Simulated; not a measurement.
**Run report: C₂H₂ClSi (charge +1), geometry relaxation**

- system: C₂H₂ClSi, charge +1
- method: RKS PBE-D4/def2-SVP

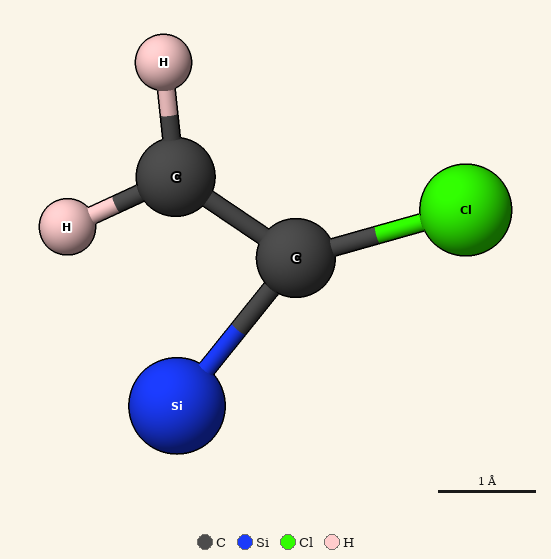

*The starting structure (ball-and-stick view, seen at a tilt).*

Bond lengths as drawn: C–C 1.51 Å, C–Cl 1.86 Å, C–H 1.22 to 1.26 Å and C–Si 2.03 Å.

Input:
```yaml
crystal:
  periodic: [false, false, false]
  atoms:
    - {symbol: C, position_ang: [0.092820, 0.690454, 0.070580]}
    - {symbol: Si, position_ang: [-1.836515, -0.710162, -0.415766]}
    - {symbol: C, position_ang: [0.149463, -0.813250, -0.032082]}
    - {symbol: Cl, position_ang: [1.605859, -1.952116, 0.168691]}
    - {symbol: H, position_ang: [0.986750, 1.487132, 0.306969]}
    - {symbol: H, position_ang: [-0.998376, 1.297942, -0.098393]}
basis:
  gaussian: {orbitals: def2-SVP}
total_charge: 1
hamiltonian: {xc: pbe, dispersion: d4}
relax: {f_tol: 0.03, max_steps: 250}
```

Run on 2 threads of Arm Neoverse V2, 95 GiB of memory available, shared host.

Launched with:
```bash
dft run in.yaml --threads 2 --pin off --events-out ev --progress --plain --max-ram 4352MiB
```

The program's output:
```
Functional definition: PBE
  name "PBE"
  cite "Perdew, Burke & Ernzerhof, Phys. Rev. Lett. 77, 3865 (1996) doi:10.1103/PhysRevLett.77.3865"
  parent pbe
  parameter kappa = 0.804
  parameter beta = 0.06672455060314922
  exchange = pbe_x(kappa = kappa, mu = beta*pi^2/3)
  correlation = pbe_c(beta = beta)
823 factors; their error is unknown
mean field evaluation 1: about -22460.9175 eV, gradient 6.8e1 eV
mean field evaluation 2: about -22323.2322 eV, gradient 1.8e2 eV
mean field evaluation 4: about -22472.9519 eV, gradient 2.4e1 eV
mean field evaluation 8: about -22475.3520 eV, gradient 2.3e-1 eV
mean field evaluation 16: about -22475.2897 eV, gradient 2.6e-3 eV
mean field -22475.28965211 eV, -825.9516604164 hartree, gradient 3.7e-5 eV, S^2 0.000000; 0 other end points of the search recorded, 0 dependent functions left out
the calculation of the forces begins
reference -22475.28968193 eV, -825.9516615124 hartree; 22, 22 occupied and 52, 52 virtual orbitals, 823 factors
relax step   1: F+E_penalty+E_count = -22475.42920844 eV  Δ(F+E_penalty+E_count) = +0.000e0 eV  max|allowed force component| = 3.071e0 eV/Å  Δτ_max = 0.0000 Å  (29 SCF iters, accepted)
these checks for a lower state are left out or cut short: starts, cluster_reference, orbital_swaps, neighbouring_geometries, increment
823 factors; their error is unknown
mean field -22476.58490570 eV, -825.9992601079 hartree, gradient 2.3e-5 eV, S^2 0.000000; 0 other end points of the search recorded, 0 dependent functions left out
the calculation of the forces begins
reference -22476.58493434 eV, -825.9992611606 hartree; 22, 22 occupied and 52, 52 virtual orbitals, 823 factors
relax step   2: F+E_penalty+E_count = -22476.72572541 eV  Δ(F+E_penalty+E_count) = -1.297e0 eV  max|allowed force component| = 1.579e0 eV/Å  Δτ_max = 0.1928 Å  (36 SCF iters, accepted)
these checks for a lower state are left out or cut short: starts, cluster_reference, orbital_swaps, neighbouring_geometries, increment
823 factors; their error is unknown
mean field evaluation 32: about -22476.7465 eV, gradient 1.9e-4 eV
mean field -22476.74647143 eV, -826.0051975391 hartree, gradient 1.0e-5 eV, S^2 0.000000; 0 other end points of the search recorded, 0 dependent functions left out
the calculation of the forces begins
reference -22476.74649958 eV, -826.0051985735 hartree; 22, 22 occupied and 52, 52 virtual orbitals, 823 factors
relax step   3: F+E_penalty+E_count = -22476.88657394 eV  Δ(F+E_penalty+E_count) = -1.608e-1 eV  max|allowed force component| = 5.005e-1 eV/Å  Δτ_max = 0.0824 Å  (31 SCF iters, accepted)
these checks for a lower state are left out or cut short: starts, cluster_reference, orbital_swaps, neighbouring_geometries, increment
823 factors; their error is unknown
mean field -22476.75873799 eV, -826.0056483267 hartree, gradient 2.0e-5 eV, S^2 0.000000; 0 other end points of the search recorded, 0 dependent functions left out
the calculation of the forces begins
reference -22476.75876622 eV, -826.0056493644 hartree; 22, 22 occupied and 52, 52 virtual orbitals, 823 factors
relax step   4: F+E_penalty+E_count = -22476.89834822 eV  Δ(F+E_penalty+E_count) = -1.177e-2 eV  max|allowed force component| = 2.328e-1 eV/Å  Δτ_max = 0.0176 Å  (31 SCF iters, accepted)
these checks for a lower state are left out or cut short: starts, cluster_reference, orbital_swaps, neighbouring_geometries, increment
823 factors; their error is unknown
mean field -22476.76197098 eV, -826.0057671371 hartree, gradient 2.0e-5 eV, S^2 0.000000; 0 other end points of the search recorded, 0 dependent functions left out
the calculation of the forces begins
reference -22476.76199928 eV, -826.0057681772 hartree; 22, 22 occupied and 52, 52 virtual orbitals, 823 factors
relax step   5: F+E_penalty+E_count = -22476.90116490 eV  Δ(F+E_penalty+E_count) = -2.817e-3 eV  max|allowed force component| = 9.721e-2 eV/Å  Δτ_max = 0.0149 Å  (31 SCF iters, accepted)
these checks for a lower state are left out or cut short: starts, cluster_reference, orbital_swaps, neighbouring_geometries, increment
823 factors; their error is unknown
mean field -22476.76243956 eV, -826.0057843570 hartree, gradient 1.9e-5 eV, S^2 0.000000; 0 other end points of the search recorded, 0 dependent functions left out
the calculation of the forces begins
reference -22476.76246788 eV, -826.0057853980 hartree; 22, 22 occupied and 52, 52 virtual orbitals, 823 factors
relax step   6: F+E_penalty+E_count = -22476.90151649 eV  Δ(F+E_penalty+E_count) = -3.516e-4 eV  max|allowed force component| = 4.494e-2 eV/Å  Δτ_max = 0.0070 Å  (31 SCF iters, accepted)
these checks for a lower state are left out or cut short: starts, cluster_reference, orbital_swaps, neighbouring_geometries, increment
823 factors; their error is unknown
mean field -22476.76258792 eV, -826.0057898092 hartree, gradient 1.9e-5 eV, S^2 0.000000; 0 other end points of the search recorded, 0 dependent functions left out
the calculation of the forces begins
reference -22476.76261626 eV, -826.0057908507 hartree; 22, 22 occupied and 52, 52 virtual orbitals, 823 factors
relax step   7: F+E_penalty+E_count = -22476.90162255 eV  Δ(F+E_penalty+E_count) = -1.061e-4 eV  max|allowed force component| = 2.616e-2 eV/Å  Δτ_max = 0.0035 Å  (32 SCF iters, accepted)
823 factors; their error is unknown
mean field evaluation 64: about -22476.8213 eV, gradient 1.6e-1 eV
```

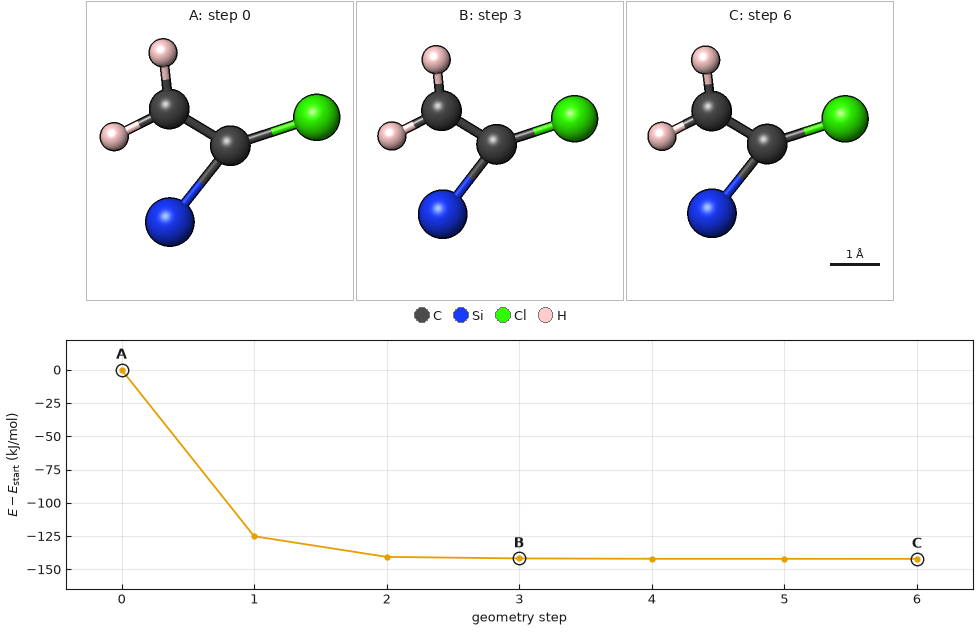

*Frames of the relaxation (ball-and-stick view, seen at a tilt) above the curves, on which the letters mark them (the first geometry is step 0 here and step 1 in the log).*

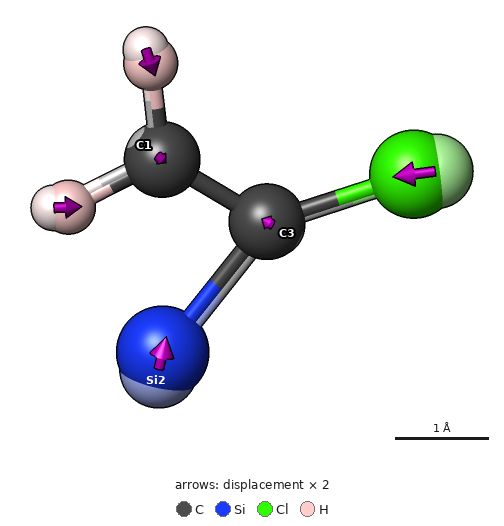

*Start (faint) and end (solid) with the displacements as pink arrows, magnified 2 times (ball-and-stick view, seen at a tilt). The two geometries are laid on each other by the best rigid fit.*

The largest move after the best rigid fit is that of Cl4, 0.24 Å. By element the largest moves are Cl 0.24 Å, Si 0.19 Å, H 0.17 Å, C 0.08 Å. Among the contacts that change: C3–Cl4 1.860 → 1.674 Å, Si2–C3 2.025 → 1.842 Å, C1–C3 1.508 → 1.366 Å, C1–H6 1.260 → 1.142 Å. Over 6 geometry steps the energy falls by 142.1 kJ/mol. The largest force component goes from 3.1 to 0.026 eV/Å. (Atoms are counted from 1 in the order of the input.)

```
mean field -22476.76258792 eV, -826.0057898092 hartree, gradient 2.0e-5 eV, S^2 0.000000; 1 other end points of the search recorded, 0 dependent functions left out
the calculation of the forces begins
reference -22476.76261626 eV, -826.0057908507 hartree; 22, 22 occupied and 52, 52 virtual orbitals, 823 factors
Total energy: -22476.90165089 eV, -826.0109002790 hartree
Atom 0 at     0.085703     0.623322     0.064033 Å, force     0.026160    -0.003640     0.004451 eV/Å
Atom 1 at    -1.663367    -0.637509    -0.376045 Å, force    -0.000674    -0.000959    -0.000423 eV/Å
Atom 2 at     0.142875    -0.738576    -0.028055 Å, force    -0.014115    -0.002540    -0.001054 eV/Å
Atom 3 at     1.448360    -1.770414     0.151575 Å, force     0.001779    -0.000301    -0.000683 eV/Å
Atom 4 at     0.891650     1.354204     0.278215 Å, force    -0.006447     0.007621    -0.000343 eV/Å
Atom 5 at    -0.905220     1.168973    -0.089725 Å, force    -0.006704    -0.000181    -0.001948 eV/Å
Dipole moment:    -0.756258     0.531777    -0.108749 e Å
```

Trajectory as extended XYZ (Å, eV, eV/Å), 7 frames, from step=1 to step=7:
```
6
Properties=species:S:1:pos:R:3:forces:R:3 step=1 energy=-22475.42921
C     0.0928    0.6905    0.0706    0.1728  -2.1627  -0.1298
Si   -1.8365   -0.7102   -0.4158    2.8211   0.0665   0.5612
C     0.1495   -0.8133   -0.0321   -0.3902   3.0713   0.1554
Cl    1.6059   -1.9521    0.1687   -2.7212   2.2950  -0.3625
H     0.9868    1.4871    0.3070   -1.9374  -1.7910  -0.5171
H    -0.9984    1.2979   -0.0984    2.0549  -1.4792   0.2928
6
Properties=species:S:1:pos:R:3:forces:R:3 step=2 energy=-22476.72573
C     0.1054    0.6496    0.0700   -0.5608  -0.8856  -0.1774
Si   -1.7447   -0.6800   -0.3954    1.0171   0.0915   0.2075
C     0.1046   -0.7421   -0.0355    1.0326   0.4214   0.2350
Cl    1.5060   -1.7874    0.1615   -1.5789   1.0175  -0.2340
H     0.9474    1.3748    0.2908   -0.5674  -0.4913  -0.1490
H    -0.9187    1.1850   -0.0913    0.6575  -0.1535   0.1179
6
Properties=species:S:1:pos:R:3:forces:R:3 step=3 energy=-22476.88657
C     0.0953    0.6291    0.0664   -0.4673   0.2304  -0.0751
Si   -1.6704   -0.6712   -0.3800   -0.2043   0.1478  -0.0291
C     0.1227   -0.7237   -0.0307    0.4517  -0.5005   0.0517
Cl    1.4364   -1.7444    0.1511    0.1109  -0.1812   0.0079
H     0.9074    1.3404    0.2803    0.2022   0.1679   0.0528
H    -0.8914    1.1697   -0.0870   -0.0931   0.1356  -0.0081
6
Properties=species:S:1:pos:R:3:forces:R:3 step=4 energy=-22476.89835
C     0.0901    0.6304    0.0655   -0.1911  -0.0782  -0.0433
Si   -1.6707   -0.6615   -0.3794   -0.0290   0.0968   0.0017
C     0.1312   -0.7325   -0.0295    0.2328  -0.0602   0.0408
Cl    1.4441   -1.7603    0.1513   -0.0224  -0.0183  -0.0056
H     0.9045    1.3498    0.2804    0.0208   0.0221   0.0056
H    -0.8992    1.1742   -0.0883   -0.0110   0.0379   0.0008
6
Properties=species:S:1:pos:R:3:forces:R:3 step=5 energy=-22476.90116
C     0.0852    0.6272    0.0643    0.0177  -0.0972  -0.0041
Si   -1.6662   -0.6475   -0.3774    0.0194   0.0334   0.0063
C     0.1399   -0.7368   -0.0283    0.0115   0.0447   0.0063
Cl    1.4475   -1.7681    0.1515   -0.0122   0.0149  -0.0016
H     0.8974    1.3518    0.2792   -0.0264   0.0024  -0.0049
H    -0.9039    1.1735   -0.0892   -0.0100   0.0018  -0.0020
6
Properties=species:S:1:pos:R:3:forces:R:3 step=6 energy=-22476.90152
C     0.0847    0.6248    0.0640    0.0449  -0.0375   0.0064
Si   -1.6640   -0.6409   -0.3765    0.0043   0.0083   0.0016
C     0.1421   -0.7379   -0.0277   -0.0178   0.0127  -0.0036
Cl    1.4483   -1.7696    0.1514   -0.0026   0.0087   0.0007
H     0.8938    1.3524    0.2786   -0.0182   0.0086  -0.0032
H    -0.9050    1.1712   -0.0898   -0.0106  -0.0008  -0.0018
6
Properties=species:S:1:pos:R:3:forces:R:3 step=7 energy=-22476.90162
C     0.0857    0.6233    0.0640    0.0262  -0.0036   0.0045
Si   -1.6634   -0.6375   -0.3760   -0.0007  -0.0010  -0.0004
C     0.1429   -0.7386   -0.0281   -0.0141  -0.0025  -0.0011
Cl    1.4484   -1.7704    0.1516    0.0018  -0.0003  -0.0007
H     0.8917    1.3542    0.2782   -0.0064   0.0076  -0.0003
H    -0.9052    1.1690   -0.0897   -0.0067  -0.0002  -0.0019
```

Results in brief:

```tsv
quantity	value
outcome	converged
total energy	−22476.9017 eV
mean-field energy	−22476.7626 eV
dispersion energy	−0.1390 eV
SCF solution under orbital rotations	stable
largest force (length of the vector) at the end	0.027 eV/Å
wall time	8 s (CPU time 14 s)
peak memory	0.13 GiB
```
